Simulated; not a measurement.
**TiO2 (Anatase, I4_1/amd): from the cell to its phonons**

Task: relax TiO2 (Anatase, I4_1/amd), then find its harmonic phonons.

Program: an electronic-structure code. Level of theory: DFT LDA, scalar-relativistic, plane waves, PAW; PAW set soft_1. Results are calculated unless marked as measured.

Experimental background.

“Preparation of hydrogen, fluorine and chlorine doped and co-doped titanium dioxide photocatalysts: a theoretical and experimental approach” (2021, pmc:7952686) quotes from earlier work for TiO2, anatase (single crystal, quoted from earlier work): lattice constant a (a = b, tetragonal cell) 3.782 Å [literature value quoted in the paper's theory part]; lattice constant c (c, tetragonal cell) 9.502 Å [literature value quoted in the paper's theory part].

“Olive Leaves as Biotemplates for Enhanced Solar-Light Harvesting by a Titania-Based Solid” (2020, pmc:7353264) reports for TiO2, anatase, by diffuse reflectance UV-Vis (commercial anatase powder, 20 nm crystallites): band gap (optical gap from modified Kubelka-Munk plot, exponent 1/2 (indirect)) 3.22 eV [commercial anatase powder, 20 nm crystallites; Tauc-type extrapolated optical gap …].

“Challenges to rutile-based geoscientific tools: low-temperature polymorphic TiO2 transformations and corresponding reactive pathways” (2020, pmc:7198570) reports for TiO2, anatase, by confocal Raman microscopy, 532 nm (natural fine-grained interstitial aggregate, Nb-bearing): Raman mode (B1g, Ti-O antisymmetric bending) 393 cm⁻¹ [natural fine-grained anatase aggregate in rock, with trace elements; band-fitted …]; Raman mode (A1g + B1g, unresolved band) 516 cm⁻¹ [unresolved A1g + B1g band, two modes in one value; natural fine-grained anatase aggregate …].

Most raw output is cut from this account.

**1. Starting point**

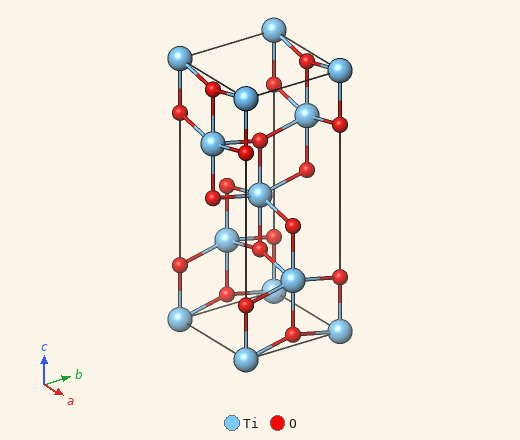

The starting structure, seen from a free direction (titanium blue, oxygen red). This picture shows the conventional cell, with its axes. Some periodic images of atoms are drawn too.

**2. Relaxation**

Harmonic phonons are second derivatives at a point where the forces vanish, and they are wanted at zero stress, so atoms and cell are relaxed first.

Contents of input.yaml:

```yaml
crystal:
  lattice:
    - [-1.8921, 1.8921, 4.7573]
    - [1.8921, -1.8921, 4.7573]
    - [1.8921, 1.8921, -4.7573]
  atoms:
    - { symbol: Ti, position: [0.0, 0.0, 0.0] }
    - { symbol: Ti, position: [0.75, 0.25, 0.5] }
    - { symbol: O, position: [0.2081, 0.2081, 0.0] }
    - { symbol: O, position: [0.9581, 0.4581, 0.5] }
    - { symbol: O, position: [0.5419, 0.0419, 0.5] }
    - { symbol: O, position: [0.7919, 0.7919, 0.0] }
kpoints:
  mp_grid: { grid: [10, 10, 10] }
hamiltonian:
  xc: lda
  pseudopotentials: { kind: paw, paw: { folder: soft_1 }, xc_functional: pbe }
scf:
  occupations: { method: gaussian, width: 0.02 }
output:
  forces: true
  stress: true
  eigenvalues: true
  write_density: true
  write_potential: true
  elf: true
  volumetric_format: npy
relax:
  adjacent_minimum: "off"
  f_tol: 0.005
  max_steps: 80
  cell: { stress_tol: 0.05 }
```

Run with:

```sh
$ dft run input.yaml --threads 4 --pin off --max-ram 10240MiB --backend cpu --events-out ev --progress --plain --runs-dir out
```

The job ended after 35 s (4 threads of Arm Neoverse V1, shared host; peak memory 0.5 GiB; 2.3 min of CPU time).

The steps of the relaxation:

| step | energy less that of the first step (eV) | largest force component (eV/Å) | pressure (GPa) | volume (Å³) |
| --- | --- | --- | --- | --- |
| 1 | 0.0000 | 0.1215 | -6.63 | 68.13 |
| 2 | -0.0431 | 0.0201 | -2.01 | 66.72 |
| 3 | -0.0491 | 0.0089 | 0.11 | 66.13 |
| 4 | -0.0491 | 0.0050 | 0.02 | 66.15 |
| 5 | -0.0491 | 0.0075 | -0.01 | 66.18 |
| 6 | -0.0490 | 0.0003 | 0.00 | 66.19 |
| 7* | -0.0432 | 0.0008 | -0.17 | 66.19 |
| 8 | -0.0434 | 0.0000 | 0.00 | 66.15 |
| 9* | -0.0432 | 0.0000 | 0.00 | 66.15 |

Relaxation steps marked * repeat the geometry before them on a plane-wave basis chosen anew for their cell, so energy and pressure can jump there.

Forces are held to the 16 operations that the run works with; a distortion that breaks them can't arise in this run.

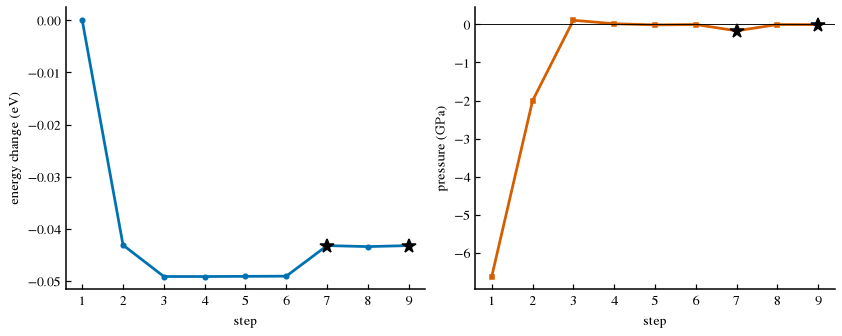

Energy and pressure along the relaxation. Stars mark steps on a basis chosen anew.

| conventional cell, symmetrised | before | after | change |
| --- | --- | --- | --- |
| a (Å) | 3.784 | 3.740 | -1.2 % |
| b (Å) | 3.784 | 3.740 | -1.2 % |
| c (Å) | 9.515 | 9.458 | -0.6 % |
| volume (Å³/atom) | 11.35 | 11.02 | -2.9 % |

The relaxed structure:

```xyz
6
Lattice="-1.8699 1.8699 4.7292 1.8699 -1.8699 4.7292 1.8699 1.8699 -4.7292" Properties=species:S:1:pos:R:3 pbc="T T T"
Ti    0.0000    0.0000    0.0000
Ti    0.0000    1.8699    2.3646
O     0.0000    0.0000    1.9668
O     0.0000    1.8699    4.3315
O     0.0000    1.8699    0.3978
O     0.0000    0.0000    7.4917
```

Numbers from this step:

```
pressure           : -0.004983 GPa
gap on the k-mesh  : 2.106 eV
volume per atom    : 11.02 Å³
direct gap on mesh : 2.440 eV
```

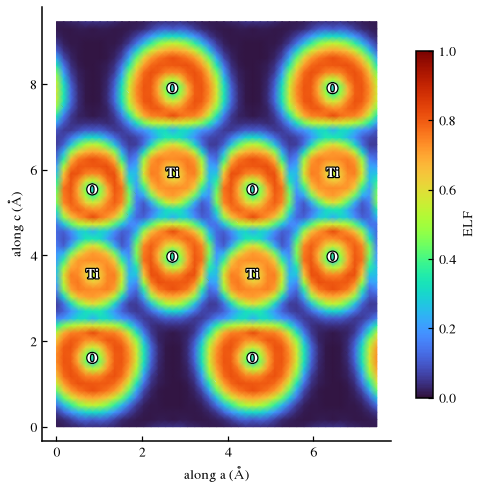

ELF in the ac plane of the conventional cell at fractional y = 0.000, with atoms of Ti and O within 0.2 Å of it. It is the smooth field of the valence electrons, not physical close to the nuclei. The map starts off the cell's origin, so that atoms lie inside it.

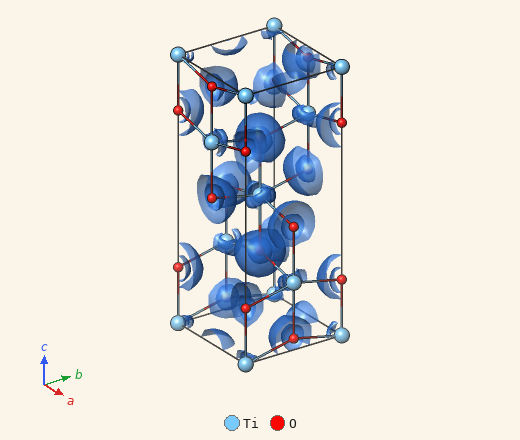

Surface of ELF = 0.74.

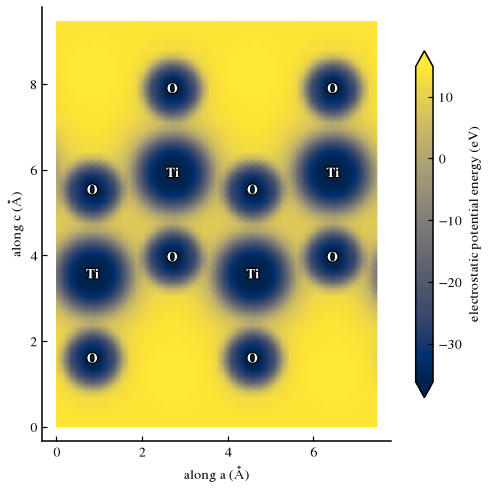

Electrostatic potential energy in the ac plane of the conventional cell at fractional y = 0.000, with atoms of Ti and O within 0.2 Å of it. With pseudopotentials it is smooth inside the atoms' cores, unlike the true potential. The map starts off the cell's origin, so that atoms lie inside it.

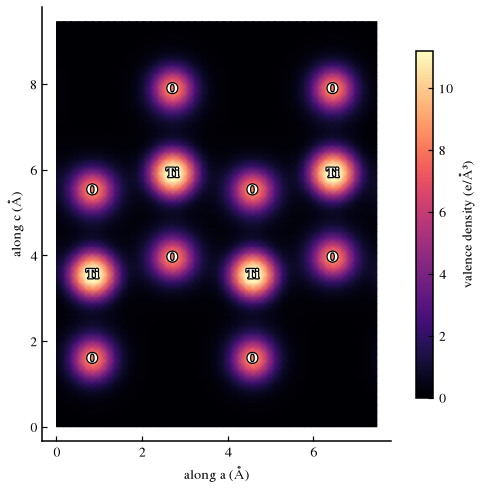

Valence density in the ac plane of the conventional cell at fractional y = 0.000, with atoms of Ti and O within 0.2 Å of it. It is the smooth field of the valence electrons, not physical close to the nuclei. The map starts off the cell's origin, so that atoms lie inside it.

In this step the volume went from 11.35 to 11.02 Å³/atom.

**3. Relaxing to small forces for the phonons**

Phonons need a cell at rest on their own settings, so the relaxation is repeated with tight tolerances on forces and stress on the k mesh and occupations of the first response run.

Contents of input.yaml:

```yaml
crystal:
  lattice:
    - [-1.8699297847, 1.8699297847, 4.7292466454]
    - [1.8699297847, -1.8699297847, 4.7292466454]
    - [1.8699297847, 1.8699297847, -4.7292466454]
  atoms:
    - { symbol: Ti, position: [0.0, 0.0, 0.0] }
    - { symbol: Ti, position: [0.75, 0.25, 0.5] }
    - { symbol: O, position: [0.2079444793, 0.2079444793, 0.0] }
    - { symbol: O, position: [0.9579444793, 0.4579444793, 0.5] }
    - { symbol: O, position: [0.5420555207, 0.0420555207, 0.5] }
    - { symbol: O, position: [0.7920555207, 0.7920555207, 0.0] }
kpoints:
  mp_grid: { grid: [12, 12, 12] }
hamiltonian:
  xc: lda
  pseudopotentials: { kind: paw, paw: { folder: soft_1 }, xc_functional: pbe }
scf:
  occupations: { method: fixed }
output:
  forces: true
  stress: true
  eigenvalues: true
relax:
  adjacent_minimum: "off"
  f_tol: 0.001
  max_steps: 60
  cell: { stress_tol: 0.01 }
```

Wall time 11 s (4 threads); peak memory 0.54 GiB; 41 s of CPU time.

Little changed from the start: no atom moved by 0.005 Å and no cell edge by 0.1 %.

Numbers from this step:

```yaml
pressure: -0.004821 GPa
gap_on_the_k_mesh: 2.094 eV
```

The largest force component left is 0.020 meV/Å and the pressure is -0.005 GPa, within the tolerances set. The cell now holds 11.02 Å³/atom.

**4. Modes at Γ**

The zone centre is the only wavevector solved here; it holds the modes that light can see, as far as symmetry allows. The response to a homogeneous field gives the Born charges and the dielectric tensor, and its change with displacement the Raman tensors.

Edit input.yaml of step 3 so:

```diff
@@ -20,9 +20,7 @@
 output:
-  forces: true
-  stress: true
   eigenvalues: true
-relax:
-  adjacent_minimum: "off"
-  f_tol: 0.001
-  max_steps: 60
-  cell: { stress_tol: 0.01 }
+phonons:
+  method: dfpt
+  dielectric: true
+  rigid_motions: translations
+  raman: true
```

Run time: 20 min. Hardware: 4 threads; peak memory 6.7 GiB; 80 min of CPU time.

Numbers from this step:

```yaml
sum_rule_residual_before_enforcement: 3.24e-5 eV/Å²
miss_of_the_charge_sum_rule: 0.004941 e
estimated_error_of_the_dielectric_tensor: 0.01975
estimated_error_of_the_born_charges: 0.02190 e
point_group: 4/mmm
highest_optical_mode_at_the_zone_centre_no_lo_to_term: 638.2 cm⁻¹
lowest_optical_zone_centre_mode: 150.1 cm⁻¹
mean_high_frequency_dielectric_constant: 6.673
largest_born_charge_third_of_the_trace: 6.283 e
mean_static_dielectric_constant: 44.34
top_of_the_zone_centre_spectrum_with_the_field: 865.1 cm⁻¹
```

Without the LO-TO term. Patterns of degenerate modes are one choice out of their space. Modes at Γ, with each element's share of the kinetic energy:

| mode | frequency (cm⁻¹) | symmetry | Ti % | O % |
| --- | --- | --- | --- | --- |
| 1 | 0.0 | acoustic | 60 | 40 |
| 2 | 0.0 | acoustic | 60 | 40 |
| 3 | 0.0 | acoustic | 60 | 40 |
| 4 | 150.1 | Eg | 95 | 5 |
| 5 | 150.1 | Eg | 95 | 5 |
| 6 | 164.2 | Eg | 4 | 96 |
| 7 | 164.2 | Eg | 4 | 96 |
| 8 | 240.4 | Eu | 36 | 64 |
| 9 | 240.4 | Eu | 36 | 64 |
| 10 | 348.2 | A2u | 40 | 60 |
| 11 | 384.1 | B1g | 100 | 0 |
| 12 | 442.4 | Eu | 4 | 96 |
| 13 | 442.4 | Eu | 4 | 96 |
| 14 | 503.2 | B1g | 0 | 100 |
| 15 | 528.2 | A1g | 0 | 100 |
| 16 | 551.5 | B2u | 0 | 100 |
| 17 | 638.2 | Eg | 1 | 99 |
| 18 | 638.2 | Eg | 1 | 99 |

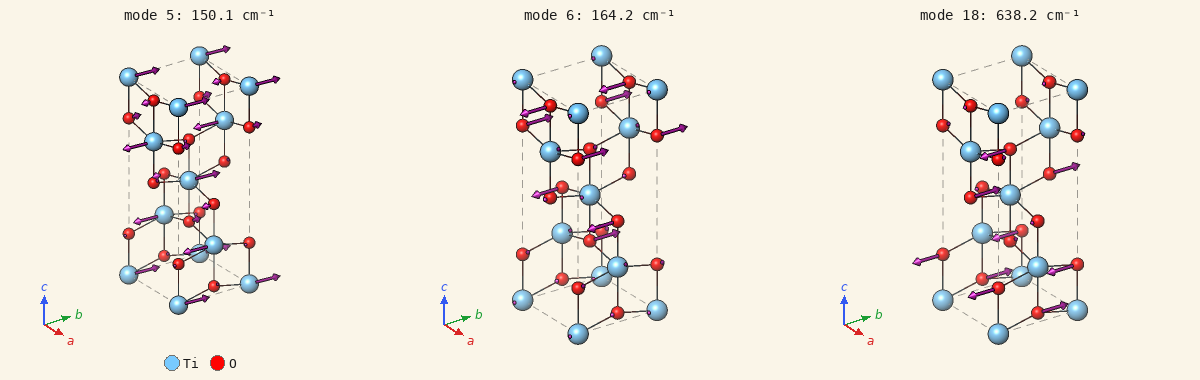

Displacement patterns of modes 5, 6 and 18 at Γ; arrows are exaggerated. Some periodic images of atoms are drawn too.

Optical modes at the zone centre, without and with the macroscopic field of the longitudinal modes; each column is sorted by frequency, so a row need not hold one and the same mode. Modes with and without the field, by row:

| rank among optical modes | no field (cm⁻¹) | q along (1, 0, 0) (cm⁻¹) | q along (0, 0, 1) (cm⁻¹) |
| --- | --- | --- | --- |
| 1 | 150.1 | 150.1 | 150.1 |
| 2 | 150.1 | 150.1 | 150.1 |
| 3 | 164.2 | 164.2 | 164.2 |
| 4 | 164.2 | 164.2 | 164.2 |
| 5 | 240.4 | 240.4 | 240.4 |
| 6 | 240.4 | 341 | 240.4 |
| 7 | 348.2 | 348.2 | 384.1 |
| 8 | 384.1 | 384.1 | 442.4 |
| 9 | 442.4 | 442.4 | 442.4 |
| 10 | 442.4 | 503.2 | 503.2 |
| 11 | 503.2 | 528.2 | 528.2 |
| 12 | 528.2 | 551.5 | 551.5 |
| 13 | 551.5 | 638.2 | 638.2 |
| 14 | 638.2 | 638.2 | 638.2 |
| 15 | 638.2 | 865.1 | 725.8 |

Born charge (rows field, columns displacement) (e), principal values of the symmetric part by kind of site:

| atom | atoms with these values | low | middle | high | mean |
| --- | --- | --- | --- | --- | --- |
| Ti1 | 2 | 5.73 | 6.56 | 6.56 | 6.28 |
| O3 | 4 | -5.43 | -2.86 | -1.13 | -3.14 |

In full for Ti1:

```
6.56 0.00 0.00
0.00 6.56 0.00
0.00 0.00 5.73
```

High-frequency dielectric tensor:

```
6.87 0.00 0.00
0.00 6.87 0.00
0.00 0.00 6.27
```

Static dielectric tensor (ions relaxed, fixed cell):

```
52.89  0.00  0.00
 0.00 52.89  0.00
 0.00  0.00 27.24
```

Transverse modes. Infrared lines, with heights relative to the strongest:

| position (cm⁻¹) | label | relative intensity |
| --- | --- | --- |
| 150 | Eg | 0.0 |
| 164 | Eg | 0.0 |
| 240 | Eu | 92 |
| 348 | A2u | 58 |
| 384 | B1g | 0.0 |
| 442 | Eu | 100 |
| 503 | B1g | 0.0 |
| 528 | A1g | 0.0 |
| 552 | B2u | 0.0 |
| 638 | Eg | 0.0 |

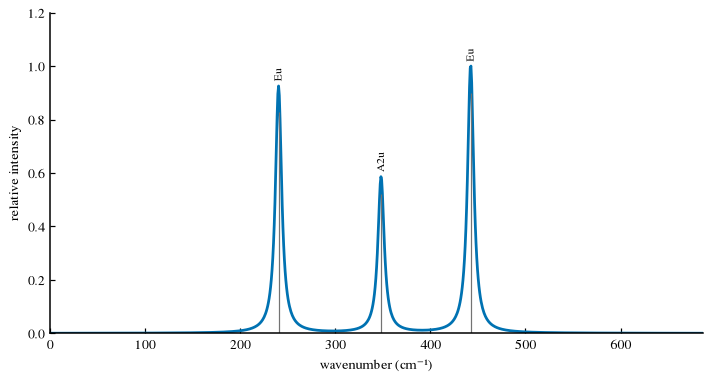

The infrared spectrum, broadened with Lorentzians of width 8 cm⁻¹; bars mark the lines.

Activity x (w_L - w)^4 (n + 1)/w, 532 nm, 300 K; modes without the macroscopic field alone. Raman lines, with heights relative to the strongest:

| position (cm⁻¹) | label | relative intensity |
| --- | --- | --- |
| 150 | Eg | 100 |
| 164 | Eg | 0.9 |
| 240 | Eu | 0.0 |
| 348 | A2u | 0.0 |
| 384 | B1g | 10 |
| 442 | Eu | 0.0 |
| 503 | B1g | 3.3 |
| 528 | A1g | 10 |
| 552 | B2u | 0.0 |
| 638 | Eg | 27 |

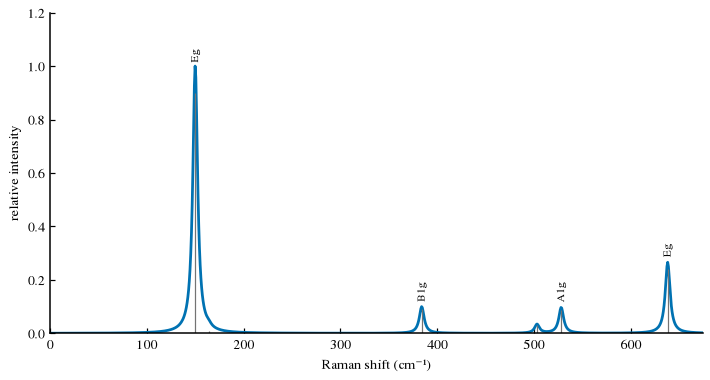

The Raman spectrum, broadened with Lorentzians of width 6 cm⁻¹; bars mark the lines.

Before it was imposed, the acoustic sum rule was missed by 3.2e-5 eV/Å² and the charge sum rule by 0.0049 e. Small misses are needed for a sound result but don't prove that mesh and cutoff are converged. The lowest optical mode is real, 150 cm⁻¹.

**5. Another isotope, element O, natural mass 15.999 amu**

An isotope changes the mass and not the force constants, so no new electronic calculation is needed; the shifts show which modes move this element.

The same force constants with the mass of O changed from 15.999 to 17.999 u (phonopy, no LO-TO term). Both lists are sorted by frequency; levels can cross, so a row need not hold one and the same mode. Modes under 3 cm⁻¹ are left out. Isotope shifts, by row:

| q | rank | natural mass (cm⁻¹) | changed mass (cm⁻¹) |
| --- | --- | --- | --- |
| 0 0 0 | 4 | 150.1 | 149.2 |
| 0 0 0 | 5 | 150.1 | 149.2 |
| 0 0 0 | 6 | 164.2 | 155.8 |
| 0 0 0 | 7 | 164.2 | 155.8 |
| 0 0 0 | 8 | 240.4 | 231.6 |
| 0 0 0 | 9 | 240.4 | 231.6 |
| 0 0 0 | 10 | 348.2 | 336.4 |
| 0 0 0 | 11 | 384.1 | 384.1 |
| 0 0 0 | 12 | 442.4 | 418.2 |
| 0 0 0 | 13 | 442.4 | 418.2 |
| 0 0 0 | 14 | 503.2 | 474.4 |
| 0 0 0 | 15 | 528.2 | 498 |
| 0 0 0 | 16 | 551.5 | 520 |
| 0 0 0 | 17 | 638.2 | 601.9 |
| 0 0 0 | 18 | 638.2 | 601.9 |

A mode of this element alone would shift by -5.72 %. The highest zone-centre frequency without the field goes from 638.2 to 601.9 cm⁻¹ (-5.7 %). The product of the frequency ratios over all optical modes at Γ is 0.531; the product rule, (m/m′)^(3k/2) (M′/M)^(3/2) with k = 4 such atoms and M the mass of the cell, gives 0.531.

**6. Another isotope, element Ti, natural mass 47.867 amu**

The same for Ti, from 47.87 to 49.94 u.

The same force constants with the mass of Ti changed from 47.867 to 49.945 u (phonopy, no LO-TO term). Both lists are sorted by frequency; levels can cross, so a row need not hold one and the same mode. Modes under 3 cm⁻¹ are left out. Isotope shifts, by row:

| q | rank | natural mass (cm⁻¹) | changed mass (cm⁻¹) |
| --- | --- | --- | --- |
| 0 0 0 | 4 | 150.1 | 147.1 |
| 0 0 0 | 5 | 150.1 | 147.1 |
| 0 0 0 | 6 | 164.2 | 164.1 |
| 0 0 0 | 7 | 164.2 | 164.1 |
| 0 0 0 | 8 | 240.4 | 238.6 |
| 0 0 0 | 9 | 240.4 | 238.6 |
| 0 0 0 | 10 | 348.2 | 345.3 |
| 0 0 0 | 11 | 384.1 | 376 |
| 0 0 0 | 12 | 442.4 | 442 |
| 0 0 0 | 13 | 442.4 | 442 |
| 0 0 0 | 14 | 503.2 | 503.2 |
| 0 0 0 | 15 | 528.2 | 528.2 |
| 0 0 0 | 16 | 551.5 | 551.5 |
| 0 0 0 | 17 | 638.2 | 638.1 |
| 0 0 0 | 18 | 638.2 | 638.1 |

A mode of this element alone would shift by -2.10 %. The highest zone-centre frequency without the field goes from 638.2 to 638.1 cm⁻¹ (-0.0 %). The product of the frequency ratios over all optical modes at Γ is 0.915; the product rule, (m/m′)^(3k/2) (M′/M)^(3/2) with k = 2 such atoms and M the mass of the cell, gives 0.915.

**7. What came out**

* space group after relaxation (within 0.01 Å): I4_1/amd
* volume per atom: 11.0 Å³
* gap on the k-mesh: 2.09 eV
* highest optical mode at the zone centre (no LO-TO term): 638 cm⁻¹
* top of the zone-centre spectrum with the field: 865 cm⁻¹
* lowest optical zone-centre mode: 150 cm⁻¹
* mean high-frequency dielectric constant: 6.67
* mean static dielectric constant: 44.3
* largest Born charge (third of the trace): 6.28 e
* imaginary modes at Γ (the only wavevector solved): none

What this shows: The structure is stable against zone-centre distortions, since no mode there is imaginary; other wavevectors were not solved, so zone-boundary instabilities are untested. Without the field, the optical modes at Γ span 150 to 638 cm⁻¹. No dispersion was computed. The highest mode in this list at Γ, 638.2 cm⁻¹, is mostly motion of O (99 % of the kinetic energy). With the macroscopic field of the longitudinal modes the top of the zone-centre spectrum lies at 865 cm⁻¹, against 638 cm⁻¹ without it. Lattice motion raises the mean dielectric constant from 6.673 to 44.34. The strongest infrared line is at 442 cm⁻¹. Averaged over orientations, the strongest Raman line at 532 nm and 300 K is at 150 cm⁻¹. The tensors are the static, non-resonant ones, while 532 nm light (2.33 eV) lies above the computed gap. The PAW files were made for PBE and serve the other functionals too. These are harmonic frequencies at zero temperature: anharmonic shifts, linewidths and thermal expansion are left out.

Comparison with the measured values:

```
                                     quantity  measured  LDA, PAW; PAW set soft_1
                       lattice constant a (Å)     3.782            3.740 (-1.1 %)
                       lattice constant c (Å)     9.502            9.458 (-0.5 %)
            band gap (gap on the k-mesh) (eV)      3.22           2.09 (-1.13 eV)
 Raman mode, B1g, Ti-O antisymmetric … (cm⁻¹)       393              384 (-2.3 %)
Raman mode, A1g + B1g, unresolved band (cm⁻¹)       516              528 (+2.4 %)
```

Measured values from pmc:7952686 (2021), pmc:7353264 (2020) and pmc:7198570 (2020).

**Verdict.** The lattice constant a is off by -1.1 %: fair agreement. The lattice constant c is off by -0.5 %: good agreement. The band gap is off by -1.13 eV. Local and semilocal functionals usually give gaps below the measured ones. The computed gap is read on a k-mesh, which can miss the band edges. An optical gap can lie under the band gap by the exciton's binding. Zero-point and thermal motion shift the measured gap. The Raman mode is off by -2.3 %: good agreement. The Raman mode is off by +2.4 %: good agreement. The grades are ours: good and fair within 0.7 and 1.5 % for the lattice constant a, 0.8 and 2 % for the lattice constant c and 3 and 7 % for the Raman mode. 2 further measured lines are left out: they lack a usable label, or no computed mode of their label or degeneracy could be paired (by label, or within 15 % without labels). Zero-point motion and thermal expansion are not in the computed lattice constants and Raman mode.

[Logs are printed without paths, hosts, clocks, repeated set-up lines and the standing remarks that a program may print on its own settings, such as how far it seeks lower states.]

[Hosts, paths, dates, database ids (printed as entryN), source tags and the programs' standing remarks are cut or masked in the printed files.]
